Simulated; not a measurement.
# KRuSe3: what a guessed cell relaxes into, part 2 of 3

Where does this trial cell of KRuSe3 go when cell and atoms are let free?

DFT PBE, scalar-relativistic, plane waves, PAW.

### 4 Final relaxation

The end of the coarse run is made exact in the group found at a tolerance of 0.06 Å and reduced to its primitive cell.

The input, input.yaml:

```yaml
crystal:
  lattice:
    - [5.5053870044, 0.0, 0.0]
    - [0.0, 5.5053870044, 0.0]
    - [0.0, 0.0, 5.5053870044]
  atoms:
    - { symbol: K, position: [0.0, 0.0, 0.0] }
    - { symbol: Ru, position: [0.5, 0.5, 0.5], spin: 3.44 }
    - { symbol: Se, position: [0.5, 0.0, 0.0], spin: -0.27 }
    - { symbol: Se, position: [0.0, 0.5, 0.0], spin: -0.27 }
    - { symbol: Se, position: [0.0, 0.0, 0.5], spin: -0.27 }
basis:
  ecutwfc: 420
kpoints:
  mp_grid: { grid: [8, 8, 8] }
hamiltonian:
  xc: pbe
scf:
  occupations: { method: gaussian, width: 0.1 }
output:
  forces: true
  stress: true
  eigenvalues: true
  populations: true
  write_density: true
  write_potential: true
  elf: true
  volumetric_format: npy
magnetization:
  spin_polarized: true
relax:
  adjacent_minimum: "off"
  f_tol: 0.01
  max_steps: 80
  cell: { stress_tol: 0.05 }
```

Run with:

```sh
$ dft run input.yaml --threads 1 --pin off --max-ram 2048MiB --backend cpu --events-out ev --progress --plain --runs-dir out
```

What it wrote:

```text
Warning: RAYON_NUM_THREADS=1 ignored (pool sized by the plan → 1); use --threads N
Engine: dft, aarch64-unknown-linux-gnu
Pseudopotentials: kind: paw
Pseudopotential: K, paw, valence charge 9, recommended cutoff 420 eV (normal), K.paw
Pseudopotential: Ru, paw, valence charge 16, recommended cutoff 420 eV (normal), Ru.paw
Pseudopotential: Se, paw, valence charge 16, recommended cutoff 420 eV (normal), Se.paw
Functional definition: PBE
  parameter kappa = 0.804
  parameter beta = 0.06672455060314922
  exchange = pbe_x(kappa = kappa, mu = beta*pi^2/3)
  correlation = pbe_c(beta = beta)
Crystal: 5 atoms, lattice volume = 166.864 Å³
Basis set: ecut = 420 eV, 3239 PW (Γ), exchange–correlation on 80×80×80 points (8 copies of the dense FFT grid, shifted against one another)
Bands: 47, of which v1, the nominal top of the filled ones, is band 37 counted from 1 (36 counted from 0)
Symmetry: 48 space group operations
Space group: Pm-3m (ITA 221), of the structure as read, at distance tolerance 5.5e-5 Å
Magnetic group: BNS 221.92 (UNI 1594), of the structure as read, at distance tolerance 5.5e-5 Å
k-points: 35 of 512
Non-local potential: K, projectors of the file, l = 0: 3, l = 1: 2, l = 2: 2
Non-local potential: Ru, projectors of the file, l = 0: 3, l = 1: 2, l = 2: 2, l = 3: 1
Non-local potential: Se, projectors of the file, l = 0: 2, l = 1: 2, l = 2: 3, l = 3: 1
PAW form: soft (Blöchl's): semilocal exchange-correlation on the pseudo side does not see the compensation charge
PAW one-centre angular grid: K, 110 points (default); XC on 64 Gauss nodes
PAW one-centre angular grid: Ru, 590 points (default); XC on 64 Gauss nodes
PAW one-centre angular grid: Se, 590 points (default); XC on 64 Gauss nodes
Initial density: superposition of atomic densities (chi_scale 0.1, normalization cell, long waves kept (reshape's long-wave potential 0.00 eV rms))
Starting moments: Σ|m| = 4.25 μB on 4 of 5 sites
Initial wavefunctions: pseudopotential atomic-orbital guess
Functional: x = pbe(κ = 0.804, μ = 0.2195149727645171), c = pbe(β = 0.06672455060314922)
SCF iter   1: F=—  HF=-23817.274824 eV  |F-HF|=—  |Δ(HF+E_count)|=         —  Δρ=2.43e-2 (↑2.10e-2 ↓2.43e-2)  dr2=8.27e0  dr2_m=9.11e-2  M=2.702 μB ∫|m|=4.115 μB  β_m=0.30  ethr=3.10e-3  ⟨swp⟩=7.3  Hψ=13145  notcnv=0  defer=44
Mixer restart at iter 1: flushing history
preconditioner: auto → Kerker (q_TF=auto, 2.377 Å⁻¹)  [metal: Δε(μ)=0.003 eV  Ē_g=9.466 eV  σ=0.100 eV  W_gap=0.02  n_scr=32 (ndim 8)  ℏωp=16.5 eV  f_vac=0.032  D(μ)=12.37/eV (n_scr^D=146)]
spin=Collinear: Kerker preconditioning applied to the charge; magnetization (m = ρ↑ − ρ↓) channel mixes plain (no charge-response kernel on spin).
SCF iter   2: F=—  HF=-23816.624271 eV  |F-HF|=—  |Δ(HF+E_count)|=   6.51e-1  Δρ=1.92e-2 (↑1.57e-2 ↓1.92e-2)  dr2=5.80e0  dr2_m=7.66e-2  M=2.765 μB ∫|m|=4.189 μB  β_m=0.65  ethr=3.10e-3  ⟨swp⟩=2.6  Hψ=4222  notcnv=0  defer=199
SCF iter   3: F=—  HF=-23814.976289 eV  |F-HF|=—  |Δ(HF+E_count)|=    1.65e0  Δρ=8.04e-3 (↑6.66e-3 ↓8.04e-3)  dr2=6.64e-1  dr2_m=1.20e-2  M=2.809 μB ∫|m|=4.323 μB  β_m=0.82  ethr=3.10e-3  ⟨swp⟩=3.9  Hψ=5778  notcnv=0  defer=206
SCF iter   4: F=—  HF=-23814.991890 eV  |F-HF|=—  |Δ(HF+E_count)|=   1.56e-2  Δρ=9.02e-3 (↑3.33e-3 ↓9.02e-3)  dr2=1.17e-1  dr2_m=3.71e-2  M=2.613 μB ∫|m|=4.104 μB  β_m=0.91  ethr=9.10e-4  ⟨swp⟩=3.4  Hψ=6953  notcnv=0  defer=196
SCF iter   5: F=—  HF=-23815.156515 eV  |F-HF|=—  |Δ(HF+E_count)|=         —  Δρ=8.49e-3 (↑2.00e-3 ↓8.49e-3)  dr2=1.90e-1  dr2_m=3.29e-2  M=2.560 μB ∫|m|=3.735 μB  β_m=0.91  ethr=1.61e-4  ⟨swp⟩=2.0  Hψ=6338  notcnv=0  defer=196
Mixer restart at iter 5: flushing history
SCF iter   6: F=—  HF=-23815.168445 eV  |F-HF|=—  |Δ(HF+E_count)|=   1.19e-2  Δρ=2.20e-3 (↑2.07e-3 ↓2.20e-3)  dr2=1.50e-2  dr2_m=1.68e-3  M=2.634 μB ∫|m|=3.712 μB  β_m=0.88  ethr=1.61e-4  ⟨swp⟩=2.1  Hψ=6804  notcnv=0  defer=193
SCF iter   7: F=—  HF=-23815.161367 eV  |F-HF|=—  |Δ(HF+E_count)|=   7.08e-3  Δρ=1.10e-3 (↑5.43e-4 ↓1.10e-3)  dr2=3.45e-3  dr2_m=4.28e-4  M=2.651 μB ∫|m|=3.705 μB  β_m=0.83  ethr=2.06e-5  ⟨swp⟩=2.0  Hψ=6100  notcnv=0  defer=193
SCF iter   8: F=—  HF=-23815.162630 eV  |F-HF|=—  |Δ(HF+E_count)|=   1.26e-3  Δρ=7.73e-4 (↑3.19e-4 ↓7.73e-4)  dr2=2.74e-3  dr2_m=3.04e-4  M=2.671 μB ∫|m|=3.749 μB  β_m=0.92  ethr=4.73e-6  ⟨swp⟩=2.0  Hψ=5779  notcnv=0  defer=205
SCF iter   9: F=—  HF=-23815.163507 eV  |F-HF|=—  |Δ(HF+E_count)|=   8.77e-4  Δρ=4.36e-4 (↑1.43e-4 ↓4.36e-4)  dr2=1.27e-3  dr2_m=7.33e-5  M=2.669 μB ∫|m|=3.754 μB  β_m=0.96  ethr=3.75e-6  ⟨swp⟩=1.1  Hψ=3295  notcnv=0  defer=205
SCF iter  10: F=—  HF=-23815.163686 eV  |F-HF|=—  |Δ(HF+E_count)|=   1.79e-4  Δρ=1.70e-4 (↑1.09e-4 ↓1.70e-4)  dr2=1.24e-4  dr2_m=7.47e-6  M=2.666 μB ∫|m|=3.740 μB  β_m=0.76  ethr=1.74e-6  ⟨swp⟩=2.0  Hψ=3751  notcnv=0  defer=205
SCF iter  11: F=—  HF=-23815.163667 eV  |F-HF|=—  |Δ(HF+E_count)|=   1.86e-5  Δρ=4.30e-5 (↑4.30e-5 ↓3.22e-5)  dr2=1.08e-5  dr2_m=5.69e-7  M=2.668 μB ∫|m|=3.742 μB  β_m=0.88  ethr=1.70e-7  ⟨swp⟩=2.0  Hψ=5688  notcnv=0  defer=205
SCF iter  12: F=—  HF=-23815.163687 eV  |F-HF|=—  |Δ(HF+E_count)|=   1.94e-5  Δρ=2.49e-5 (↑9.93e-6 ↓2.49e-5)  dr2=1.54e-6  dr2_m=2.55e-7  M=2.669 μB ∫|m|=3.741 μB  β_m=0.88  ethr=1.48e-8  ⟨swp⟩=2.0  Hψ=4073  notcnv=0  defer=205
SCF iter  13: F=—  HF=-23815.163687 eV  |F-HF|=—  |Δ(HF+E_count)|=   4.73e-7  Δρ=4.86e-6 (↑3.21e-6 ↓4.86e-6)  dr2=9.75e-8  dr2_m=1.28e-8  M=2.670 μB ∫|m|=3.740 μB  β_m=0.94  ethr=2.11e-9  ⟨swp⟩=2.0  Hψ=4713  notcnv=0  defer=205
SCF iter  14: F=—  HF=-23815.163687 eV  |F-HF|=—  |Δ(HF+E_count)|=   8.90e-8  Δρ=1.54e-6 (↑1.02e-6 ↓1.54e-6)  dr2=5.46e-9  dr2_m=1.45e-9  M=2.670 μB ∫|m|=3.740 μB  β_m=0.97  ethr=1.33e-10  ⟨swp⟩=2.0  Hψ=4104  notcnv=0  defer=205
SCF iter  15: F=-23815.163687 eV  HF=-23815.163687 eV  |F-HF|=3.98e-8  |Δ(HF+E_count)|=   7.94e-9  Δρ=2.82e-6 (↑5.04e-7 ↓2.82e-6)  dr2=4.49e-8  dr2_m=2.55e-9  M=2.670 μB ∫|m|=3.740 μB  ethr=7.48e-12  ⟨swp⟩=11.9  Hψ=21303  notcnv=0
SCF 1 converged in 15 iterations: F = -23815.163687 eV  dr2 = 4.49e-8
relax step   1: F+E_penalty+E_count = -23815.16368716 eV  Δ(F+E_penalty+E_count) = +0.000e0 eV  max|allowed force component| = 2.026e-28 eV/Å  Δτ_max = 0.0000 Å  P = +0.019 GPa  Ω = 166.864 Å³  (15 SCF iters, dr2 threshold 1.00e-7 eV, accepted)
Initial density: handed on by an earlier stage of this run
Starting moments: Σ|m| = 4.25 μB on 4 of 5 sites; this step starts from the density that it was given
Initial wavefunctions: pseudopotential atomic-orbital guess (no wavefunctions were taken with the density)
iter 1 solved again at ethr=1.64e-7 eV; its pass at ethr=3.10e-3 eV (dr2=1.19e-4 eV) is discarded
SCF iter   1: F=—  HF=-23815.163687 eV  |F-HF|=—  |Δ(HF+E_count)|=         —  Δρ=4.10e-7 (↑3.76e-7 ↓4.10e-7)  dr2=1.90e-9  dr2_m=2.71e-11  M=2.670 μB ∫|m|=3.740 μB  β_m=0.65  ethr=1.64e-7  ⟨swp⟩=3.0  Hψ=21567  notcnv=0
eigensolver tolerance schedule: the retry pair's looser diagonalisation over-reported the residual by 62951.83 of it (diagonalisation noise at an unbounded share of the residual, at the tolerance the schedule requests for it); recorded, not acted on — ethr = c·dr2/N_el stays at c = 1.0e-1
preconditioner: auto → Kerker (q_TF=auto, 1.883 Å⁻¹)  [metal: Δε(μ)=0.008 eV  Ē_g=9.046 eV  σ=0.100 eV  W_gap=0.04  n_scr=18 (ndim 8)  ℏωp=16.5 eV  f_vac=0.036  D(μ)=7.98/eV (n_scr^D=80)]
spin=Collinear: Kerker preconditioning applied to the charge; magnetization (m = ρ↑ − ρ↓) channel mixes plain (no charge-response kernel on spin).
SCF iter   2: F=—  HF=-23815.163687 eV  |F-HF|=—  |Δ(HF+E_count)|=   1.11e-7  Δρ=2.58e-7 (↑2.58e-7 ↓1.82e-7)  dr2=4.10e-10  dr2_m=1.74e-11  M=2.670 μB ∫|m|=3.740 μB  β_m=0.50  ethr=2.60e-12  ⟨swp⟩=3.0  Hψ=8361  notcnv=0
SCF iter   3: F=—  HF=-23815.163687 eV  |F-HF|=—  |Δ(HF+E_count)|=  5.82e-11  Δρ=1.40e-7 (↑1.40e-7 ↓1.31e-7)  dr2=2.09e-10  dr2_m=7.14e-12  M=2.670 μB ∫|m|=3.740 μB  β_m=0.75  ethr=1.00e-12  ⟨swp⟩=1.0  Hψ=3290  notcnv=0
SCF iter   4: F=—  HF=-23815.163687 eV  |F-HF|=—  |Δ(HF+E_count)|=  1.31e-10  Δρ=1.00e-7 (↑5.91e-8 ↓1.00e-7)  dr2=2.04e-11  dr2_m=6.47e-12  M=2.670 μB ∫|m|=3.740 μB  β_m=0.88  ethr=1.00e-12  ⟨swp⟩=2.0  Hψ=3807  notcnv=0
SCF iter   5: F=—  HF=-23815.163687 eV  |F-HF|=—  |Δ(HF+E_count)|=  2.55e-11  Δρ=7.52e-8 (↑1.50e-8 ↓7.52e-8)  dr2=1.80e-11  dr2_m=2.71e-12  M=2.670 μB ∫|m|=3.740 μB  β_m=0.94  ethr=1.00e-12  ⟨swp⟩=1.0  Hψ=3290  notcnv=0
SCF iter   6: F=—  HF=-23815.163687 eV  |F-HF|=—  |Δ(HF+E_count)|=  1.82e-11  Δρ=3.49e-8 (↑2.29e-8 ↓3.49e-8)  dr2=6.89e-12  dr2_m=5.67e-13  M=2.670 μB ∫|m|=3.740 μB  β_m=0.94  ethr=1.00e-12  ⟨swp⟩=1.0  Hψ=3290  notcnv=0
SCF iter   7: F=-23815.163687 eV  HF=-23815.163687 eV  |F-HF|=1.46e-11  |Δ(HF+E_count)|=    0.00e0  Δρ=5.30e-8 (↑1.64e-8 ↓5.30e-8)  dr2=1.44e-11  dr2_m=1.09e-12  M=2.670 μB ∫|m|=3.740 μB  ethr=1.00e-12  ⟨swp⟩=3.8  Hψ=12380  notcnv=0
SCF 2 converged in 7 iterations: F = -23815.163687 eV  dr2 = 1.44e-11
relax step   2: F+E_penalty+E_count = -23815.16368720 eV  Δ(F+E_penalty+E_count) = -3.882e-8 eV  max|allowed force component| = 8.030e-28 eV/Å  Δτ_max = 0.0000 Å  P = +0.019 GPa  Ω = 166.864 Å³  stress off target by 1.90e-2 GPa  SCF on the basis re-selected at this cell (its energy is not comparable with the rows above)  (7 SCF iters)
basis re-selected at this cell: Δ(F+E_penalty+E_count) = -3.882e-8 eV, ΔP = +0.000 GPa vs the last step (what re-selecting the basis moved, of the pressure what is left beyond the Pulay correction that the steps carried, after the strain that the cell walked since its last selection, with what the two solves' SCF thresholds leave and, on support functions, any second-order correction that the steps lacked; it is no measure of the basis error at this ecutwfc). This SCF's stress stands 1.90e-2 GPa from its target on what of the cell is left free (relax.cell.stress_tol is 5.00e-2 GPa) and its largest allowed force component is 8.03e-28 eV/Å (relax.f_tol is 1.00e-2 eV/Å): within both
SCF converged after 7 iterations
Magnetization: 2.6701 μB (37.8350 up, 35.1650 down)
Absolute magnetization: 3.7229 μB (∫|ρ↑−ρ↓|, with the PAW one-centre terms)
Spin contamination: 0.6887 ħ² per cell (⟨S²⟩ above its minimum at these occupations)
Per-site moments (μB) at R_I (Å): [(-0.010630202704224288, 1.1354860696574998), (3.1359777879950808, 1.6058197995953571), (-0.11809996033986153, 1.1354860696574998), (-0.11809996033986223, 1.1354860696574998), (-0.1180999603398617, 1.1354860696574998)]
Free energy (F): -23815.163687 eV
Harris-Foulkes:  -23815.163687 eV  (|F-HF|=1.46e-11)
Internal energy: -23815.123784 eV  (E = F + TS)
E sigma→0 (E₀):  -23815.143736 eV
Entropy (-TS):   -0.039903 eV (-7.981 meV/atom)
Fermi energy:    4.326415 eV
--- Per-component energies (eV) ---
  E_band       = -1712.657432
  E_kinetic    = 1117.298539
  E_local      = -10980.336664  (includes V_loc(G=0)·N_el)
  E_nonlocal   = -1419.612986
  E_hartree    = 4927.769527
  E_xc         = -627.533529
  E_vxc        = -683.615101  (∫ρ·V_xc dr)
  E_paw        = -9981.830644  (= ΣΔE_a)
  E_vpaw       = 398.071574  (= ΣTr[D̂ρ^β])
  E_aug_tail   = -0.001880  (compensation charges beyond the density's cutoff)
  E_ewald      = -6850.876147
  E_smearing   = -0.039903  (= −TS)
  E_closure    = -0.000000  (closes the sum)
  Σ components = -23815.163687   (vs F -23815.163687, Δ=0.00e0)
--- Forces (eV/Å), atoms counted from 1 ---
  atom   1  K     -0.00000000     0.00000000    -0.00000000
  atom   2  Ru     0.00000000    -0.00000000     0.00000000
  atom   3  Se    -0.00000000     0.00000000    -0.00000000
  atom   4  Se    -0.00000000    -0.00000000    -0.00000000
  atom   5  Se    -0.00000000    -0.00000000    -0.00000000
  max |Σ_I F_I| component: 9.50e-28 eV/Å
--- Stress (GPa, compression-positive) ---
        0.018996      -0.000000       0.000000
        0.000000       0.018996       0.000000
        0.000000       0.000000       0.018996
  P = ⅓ Tr σ = 0.0190 GPa (0.190 kbar)
--- Band table (eV; the first three rows and the last of 70) ---
  k-point 0 ↑: bands = ["-69.0169", "-42.5834", "-42.5834", "-42.5834", "-42.5834", "-42.5834", "-42.5832", "-42.5532", "-42.5532", "-42.5532", "-42.5526", "-42.5526", "-42.5526", "-42.5477", "-42.5473", "-42.5473", "-39.1052", "-39.1052", "-39.1052", "-23.7832", "-7.6467", "-7.6467", "-7.6467", "-7.4238", "-6.8706", "-6.8706", "2.1202", "2.1202", "2.1202", "2.6173", "2.6173", "2.8109", "2.8109", "2.8109", "3.9703", "3.9703", "3.9703", "4.4219", "4.9177", "4.9177", "4.9177", "10.0801", "10.0801", "10.0801", "10.9311", "10.9311", "11.0712"]
  k-point 1 ↑: bands = ["-69.0169", "-42.5834", "-42.5834", "-42.5834", "-42.5834", "-42.5834", "-42.5832", "-42.5532", "-42.5532", "-42.5532", "-42.5526", "-42.5526", "-42.5526", "-42.5477", "-42.5473", "-42.5473", "-39.1052", "-39.1052", "-39.1052", "-23.7830", "-7.8902", "-7.6459", "-7.6459", "-7.3114", "-6.8692", "-6.6887", "2.0815", "2.0815", "2.1209", "2.5794", "2.6255", "2.6997", "2.8757", "2.8757", "3.9468", "3.9468", "3.9865", "4.3053", "4.8800", "4.8800", "5.0269", "10.0991", "10.1891", "10.1891", "10.2139", "11.0358", "11.0358"]
  k-point 2 ↑: bands = ["-69.0169", "-42.5834", "-42.5834", "-42.5834", "-42.5834", "-42.5834", "-42.5832", "-42.5532", "-42.5531", "-42.5531", "-42.5527", "-42.5527", "-42.5526", "-42.5477", "-42.5473", "-42.5473", "-39.1052", "-39.1052", "-39.1052", "-23.7827", "-8.1829", "-7.6442", "-7.6442", "-7.2590", "-6.8658", "-6.3214", "2.0052", "2.0052", "2.1225", "2.4931", "2.5053", "2.6499", "3.0302", "3.0302", "3.8273", "3.8606", "3.8606", "4.0212", "4.8142", "4.8142", "5.4922", "9.3258", "10.1474", "10.1910", "10.1910", "11.3297", "11.3297"]
  k-point 34 ↓: bands = ["-66.9556", "-42.6004", "-42.6002", "-42.6002", "-42.5998", "-42.5998", "-42.5998", "-42.5715", "-42.5715", "-42.5715", "-42.5714", "-42.5714", "-42.5714", "-42.5669", "-42.5669", "-42.5669", "-36.8960", "-36.8960", "-36.8960", "-23.7902", "-8.4937", "-8.4937", "-8.4937", "-5.9615", "-5.9615", "-5.9615", "1.9282", "2.0166", "2.0166", "2.0166", "3.5608", "3.5608", "4.1681", "4.1681", "4.6825", "4.6825", "4.6825", "4.7366", "4.7366", "4.7366", "5.5512", "11.3162", "11.3162", "11.3162", "11.8125", "11.8125", "11.8125"]
--- Relaxed structure (1 steps of the walk, 1 accepted, 1 SCFs on fresh bases) ---
  F+E_penalty+E_count = -23815.16368720 eV   max|allowed force component| = 8.030e-28 eV/Å   (the final SCF, on the basis selected at the relaxed cell)
  cell:  # Å, volume = 166.8643 Å³
    - [5.5053870044, 0.0, 0.0]
    - [0.0, 5.5053870044, 0.0]
    - [0.0, 0.0, 5.5053870044]
  atoms:
    - { symbol: K, position: [0.0, 0.0, 0.0] }
    - { symbol: Ru, position: [0.49999999999999994, 0.49999999999999994, 0.49999999999999994] }
    - { symbol: Se, position: [0.49999999999999994, 0.0, 0.0] }
    - { symbol: Se, position: [0.0, 0.49999999999999994, 0.0] }
    - { symbol: Se, position: [0.0, 0.0, 0.49999999999999994] }
--- Löwdin populations: 5 sites ---
  site symbol       q [e]    m [muB]
     0      K      8.2942     0.0001
     1     Ru     15.3181     3.1656
     2     Se     16.3955    -0.1706
     3     Se     16.3955    -0.1706
     4     Se     16.3955    -0.1706
  spilling = 0.002757 (of n_electrons = 73.000000)
```

Wall time 96 s (1 thread of Arm Neoverse V1, shared host); peak memory 0.7 GiB.

Step by step:

```
step  energy from step 1 (eV/cell)  largest force component (eV/Å)  pressure (GPa)  volume (Å³)
   1                        0.0000                          0.0000            0.02       166.86
   2                        0.0000                          0.0000            0.02       166.86
```

Step 1 is the start. Step 2 repeats the geometry before it on a plane-wave basis chosen anew for that cell, so its energy need not be comparable with the rows above.

|  | before | after | change |
| --- | --- | --- | --- |
| a (Å) | 5.505 | 5.505 | 0.0 % |
| b (Å) | 5.505 | 5.505 | 0.0 % |
| c (Å) | 5.505 | 5.505 | 0.0 % |
| volume (Å³/atom) | 33.37 | 33.37 | 0.0 % |
| shortest distance (Å) | 2.753 | 2.753 | 0.0 % |
| space group (0.01 Å) | Pm-3m | Pm-3m | same |

Forces and stress were held to the start's 48 operations: a distortion of lower symmetry was not tested.

Per atom:

| atom | moment in the atom's sphere (μB) | Löwdin electrons |
| --- | --- | --- |
| K1 | -0.01 | 8.29 |
| Ru2 | 3.14 | 15.32 |
| Se3 | -0.12 | 16.40 |
| Se4 | -0.12 | 16.40 |
| Se5 | -0.12 | 16.40 |

The Löwdin counts miss 0.20 of the 73 electrons, which the atomic orbitals do not span, so they are no charges.

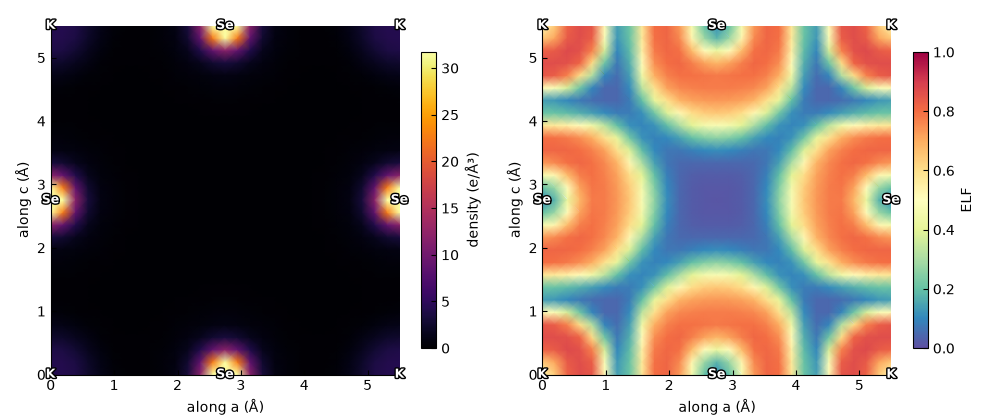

Density (left) and ELF (right) in a lattice plane of the grid's cell (edges 5.51 and 5.51 Å, at 0.000 of the third edge), which holds K and Se. Only atoms in the plane are labelled; the density scale stops at 31.72 e/Å³. Both are smooth fields of the valence electrons: close to the nuclei they are not physical.

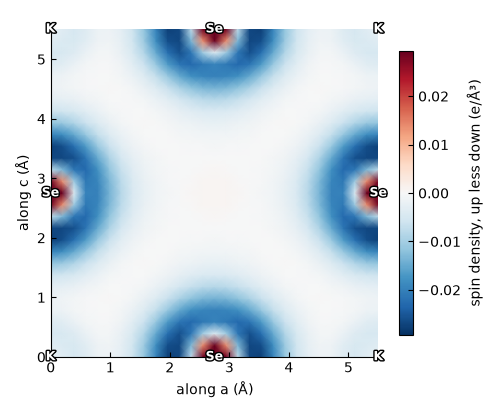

Spin density in a lattice plane of the grid's cell (edges 5.51 and 5.51 Å, at 0.000 of the third edge), which holds K and Se.

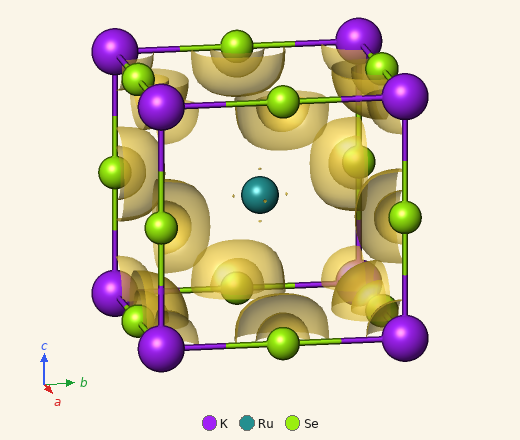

Surface of ELF = 0.75, drawn in one cell.

Outside the cores ELF peaks at 0.81 in the shell around Se, 0.8 Å from Se.

(Continued in part 3 of 3.)
